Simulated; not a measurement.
# Co_B in BP (F-43m), charge 0, part 2 of 2

How does the lattice of BP (F-43m) respond to Co_B at charge 0, and which states lie at the filling edge? The model is a cell of 54 host atoms with 1 B taken out and 1 Co put in.

Plane-wave PAW DFT, r2SCAN; relaxation and single points of a defect supercell.

So far: The starting structure; Relaxing the atoms, r2SCAN.

**3. Levels and charges at this geometry**

Level of this step: plane-wave PAW DFT, r2SCAN; single point of a neutral defect supercell on the structure relaxed with r2SCAN; PAW set soft_1.

This run also reports how far each state near the gap is spread.

q0.point/input.yaml

```yaml
crystal:
  checkpoint: "../q0.relax.run"
  host: checkpoint
basis:
  ecutwfc: 500
  xc_grid: 2
hamiltonian:
  xc: r2scan
  pseudopotentials: { kind: paw, paw: { folder: soft_1 } }
kpoints:
  mp_grid: { grid: [2, 2, 2], shift: [0.5, 0.5, 0.5] }
scf:
  occupations: { method: fixed }
  max_iter: 80
output:
  forces: true
  eigenvalues: true
  charged_corrections:
    epsilon: 9.31
    static_epsilon: 9.42
    defect_position: [0.666667, 0.333333, 0.666667]
  eigenstates: { localisation: true }
  populations: true
  band_densities: [{ bands: [v1, v1] }, { bands: [c1, c1] }]
  write_density: true
  write_potential: true
  volumetric_format: npy
checkpoint:
  read: "../q0.relax.run"
  write: "../q0.point.run"
  compress: false
  write_wavefunctions: false
  write_every: 100000
```

Launch:

```console
$ dft run input.yaml --threads 4 --pin off --max-ram 7536MiB --backend cpu --events-out ev --progress --plain --runs-dir out
```

Numbers of over 12 decimals in the logs are rounded to 6 here.

Log:

```text
[...]
crystal.checkpoint: the structure is that of <dir>, a `relax` run, at its step 6: its result, under r2scan at a charge of 0 e; 54 atoms read, 0 with a starting moment; crystal.structure_sha256 for this input is
[...]
Crystal: 54 atoms, lattice volume = 630.129 Å³
Basis set: ecut = 500 eV, 16049 PW (Γ), exchange–correlation on 144×144×144 points (8 copies of the dense FFT grid, shifted against one another)
Bands: 169, of which v1, the nominal top of the filled ones, is band 115 counted from 1 (114 counted from 0)
Symmetry: 1 space group operations
[...]
k-points: 4 of 8 (time reversal used)
[...]
Stability of the state it starts from, as read at its close in the unpolarized treatment: not read negative (Ritz values of 1 − χ₀K, real part plus size of imaginary part, from 1.1 to 1.9, by its mixing steps under no symmetry)
[...]
SCF iter   1: F=—  HF=-29722.878333 eV  |F-HF|=—  |Δ(HF+E_count)|=         —  Δρ=3.87e-6  dr2=8.07e-8  dr2_τ=6.34e-10  ethr=1.11e-10  ⟨swp⟩=3.0  Hψ=1597  notcnv=0
[...]
SCF iter   3: F=-29722.878333 eV  HF=-29722.878333 eV  |F-HF|=9.57e-10  |Δ(HF+E_count)|=   5.30e-8  Δρ=6.40e-7  dr2=2.10e-9  dr2_τ=4.44e-11  ethr=3.51e-11  ⟨swp⟩=8.8  Hψ=3926  notcnv=0
SCF 1 converged in 3 iterations: F = -29722.878333 eV  dr2 = 2.10e-9
[...]
SCF converged after 3 iterations
Free energy (F): -29722.878333 eV
[...]
Internal energy: -29722.878333 eV  (E = F + TS)
E sigma→0 (E₀):  -29722.878333 eV
Fermi energy:    10.271645 eV
[...]
--- Forces (eV/Å), atoms counted from 1 ---
  atom   1  B     -0.00069537     0.00019788    -0.00125583
  atom   2  P      0.00121835     0.00040561     0.00121803
  [... 2 atoms left out ...]
  atom   5  B     -0.00019087    -0.00037374     0.00041341
  [... 3 atoms left out ...]
  atom   9  B     -0.00235017     0.00033596     0.00184620
  [... 12 atoms left out ...]
  atom  22  P     -0.00288111     0.00500341    -0.00412479
  [... 1 atom left out ...]
  atom  24  P     -0.00063843     0.00119280     0.00220110
  [... 3 atoms left out ...]
  atom  28  P      0.00437587     0.00307292     0.00237918
  atom  29  B      0.00216474    -0.00026399     0.00022449
  [... 10 atoms left out ...]
  atom  40  P      0.00114263     0.00032784    -0.00358567
  atom  41  B      0.00048934    -0.00143976     0.00201713
  [... 3 atoms left out ...]
  atom  45  B      0.00050124    -0.00006644     0.00346385
  [... 1 atom left out ...]
  atom  47  Co    -0.00207411    -0.00489088    -0.00146245
  [... 7 atoms left out ...]
  max |Σ_I F_I| component: 4.06e-3 eV/Å
--- Band table (eV) ---
[...]
[... further k-points left out ...]
--- Löwdin populations: 54 sites ---
  site symbol       q [e]
     0      B      3.6342
     1      P      4.2834
  [... 2 atoms left out ...]
     4      B      3.6483
  [... 3 atoms left out ...]
     8      B      3.6484
  [... 12 atoms left out ...]
    21      P      4.5017
  [... 1 atom left out ...]
    23      P      4.5252
  [... 3 atoms left out ...]
    27      P      4.5245
    28      B      3.6460
  [... 10 atoms left out ...]
    39      P      4.5252
    40      B      3.6458
  [... 3 atoms left out ...]
    44      B      3.6460
  [... 1 atom left out ...]
    46     Co     16.5478
  [... 7 atoms left out ...]
  spilling = 0.008775 (of n_electrons = 230.000000)
--- Band densities, each state counted as filled ---
  window                                       electrons  max residual (eV)  cut levels
  bands: [v1, v1]                               2.000000             2.2e-9           0
  bands: [c1, c1]                               2.000000             8.7e-5           0
```

Wall time 41 s (4 threads of Arm Neoverse V1, shared host); peak memory 2.7 GiB; 2.6 min of CPU time.

The column dr2 measures how far the density is from self-consistency, as an energy; F and HF (Harris–Foulkes) agree once it is small.

From eigenstates.tsv, first k-point; energies on the run's zero. The participation number counts the atoms that a state is spread over, of 54; bands count from 0.

| spin | band | energy (eV) | occupation | participation | largest share on | share |
| --- | --- | --- | --- | --- | --- | --- |
| both | 109 | 8.236 | 2.00 | 46.6 | Co47 | 0.04 |
| both | 110 | 8.337 | 2.00 | 4.8 | Co47 | 0.44 |
| both | 111 | 8.338 | 2.00 | 4.8 | Co47 | 0.44 |
| both | 112 | 8.904 | 2.00 | 43.4 | Co47 | 0.05 |
| both | 113 | 8.905 | 2.00 | 43.4 | Co47 | 0.05 |
| both | 114 | 10.272 | 2.00 | 5.5 | Co47 | 0.39 |
| both | 115 | 10.730 | 0.00 | 6.7 | Co47 | 0.34 |
| both | 116 | 10.732 | 0.00 | 6.7 | Co47 | 0.34 |
| both | 117 | 11.346 | 0.00 | 51.5 | P16 | 0.03 |
| both | 118 | 11.346 | 0.00 | 51.5 | P2 | 0.03 |
| both | 119 | 11.358 | 0.00 | 51.3 | P14 | 0.03 |

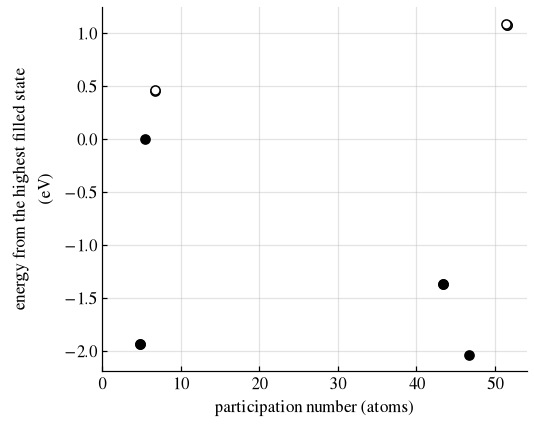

States next to the filling edge at the first k-point: energy against spread. Filled marks are occupied, open marks empty.

Under r2SCAN at the first k-point of a 2×2×2 shifted mesh, the highest filled state is spread over 6 of 54 atoms, and the lowest empty one, 0.46 eV above it, is spread over 7 of 54 atoms.

Löwdin populations of the atoms near the centre, and their excess over far atoms of the same element, which can also hold differences between inequivalent host sites (the log counts sites from 0):

| atom | distance from the centre (Å) | electrons | excess |
| --- | --- | --- | --- |
| Co47 | 0.05 | 16.548 | - |
| P22 | 2.04 | 4.502 | 0.212 |
| P40 | 2.09 | 4.525 | 0.235 |
| P28 | 2.09 | 4.524 | 0.234 |
| P24 | 2.10 | 4.525 | 0.235 |
| B45 | 3.21 | 3.646 | 0.012 |
| B41 | 3.21 | 3.646 | 0.011 |
| B29 | 3.22 | 3.646 | 0.012 |

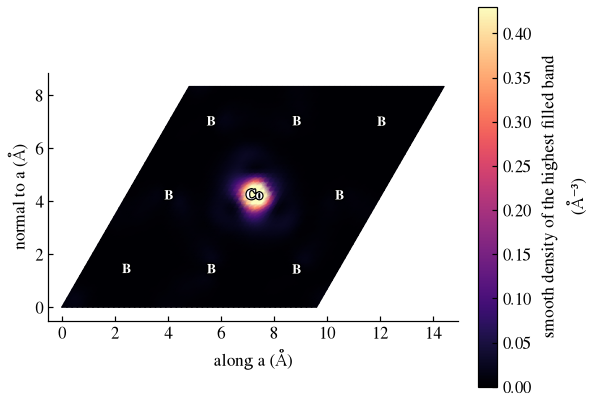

Smooth density of the highest filled band in the ac plane at fractional y = 0.333, through the centre, with atoms of B and Co within 0.45 Å of it.

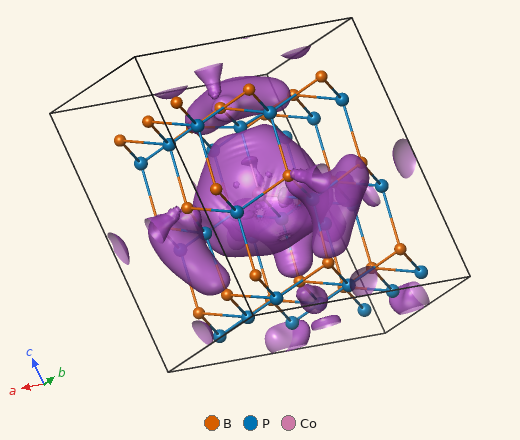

Surface of smooth density of the highest filled band = 0.0082 Å⁻³, which holds about 70 % of the integral of its size.

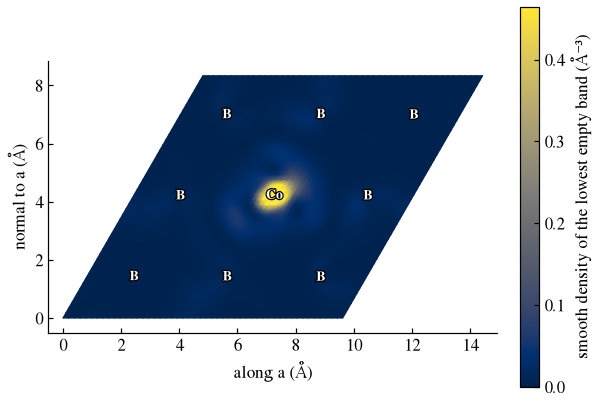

Smooth density of the lowest empty band in the ac plane at fractional y = 0.333, through the centre, with atoms of B and Co within 0.45 Å of it.

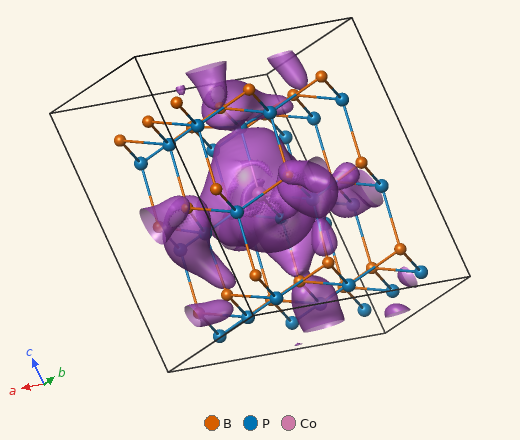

Surface of smooth density of the lowest empty band = 0.0089 Å⁻³, which holds about 70 % of the integral of its size.

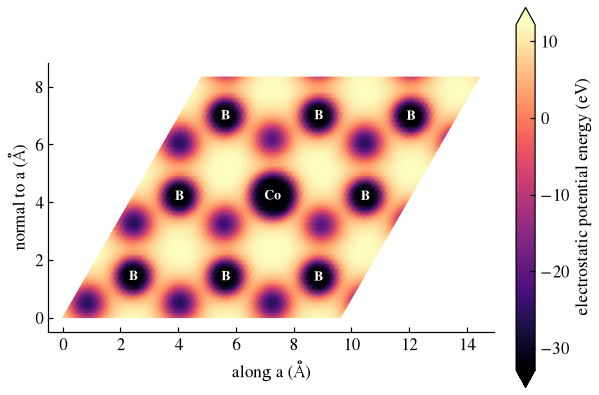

Electrostatic potential energy in the ac plane at fractional y = 0.333, through the centre, with atoms of B and Co within 0.45 Å of it. With pseudopotentials it is smooth inside the atoms' cores, unlike the true potential.

**4. Outcome**

```yaml
charge: 0
total_moment: none, the run has no spin polarisation
energy_gained_in_the_first_finished_relaxation_of_this_state_as_set_up: 2.34 eV, from the randomly displaced start
largest_displacement_from_the_ideal_sites: 0.13 Å
neighbours_of_co47: P 2.08, P 2.08, P 2.08, P 2.09, B 3.18, B 3.18, B 3.18, B 3.23, B 3.23, B 3.23, B 3.23, B 3.23, B 3.23 Å
move_of_co47_off_its_site: 0.05 Å
highest_filled_state_at_the_first_k_point: spread over 6 of 54 atoms
lowest_empty_state_at_the_first_k_point: 0.46 eV above it, spread over 7 of 54 atoms
```

In words: At charge 0 the cell relaxes by 2.34 eV from its start (a figure that depends in part on that start) in its first finished relaxation; after the last one (r2SCAN) atoms stand up to 0.13 Å from the ideal sites; at the first k-point the highest filled state is spread over 6 of 54 atoms and the lowest empty one lies 0.46 eV above it. place-levels (r2SCAN) holds charge 0 at 0 μB (lowest), 2 μB (0.00 eV over the lowest) and 4 μB (1.17 eV over the lowest), and puts (+1/0) at 0.34 eV and (0/−1) at 0.98 eV above the valence top, with a gap of 1.41 eV. The energy fell by 2.336 eV from the randomly displaced start; against the sites as typed, P40 ends farthest off, by 0.13 Å, once the mean shift is taken out. What this leaves open: r2SCAN makes the gap too small and tends to spread out bound carriers.

[Logs are printed without paths, hosts, clocks, repeated set-up lines and the standing remarks that a program may print on its own settings, such as how far it seeks lower states.]

[Hosts, paths, dates, database ids (printed as entryN), source tags and the programs' standing remarks are cut or masked in the printed files.]

[A defect's name tells the site on which it was built; relaxed atoms can leave that site.]

[For some hosts the program warned that the k-mesh of the response run may be too coarse for force constants and the static dielectric constant; such warnings are not shown here.]
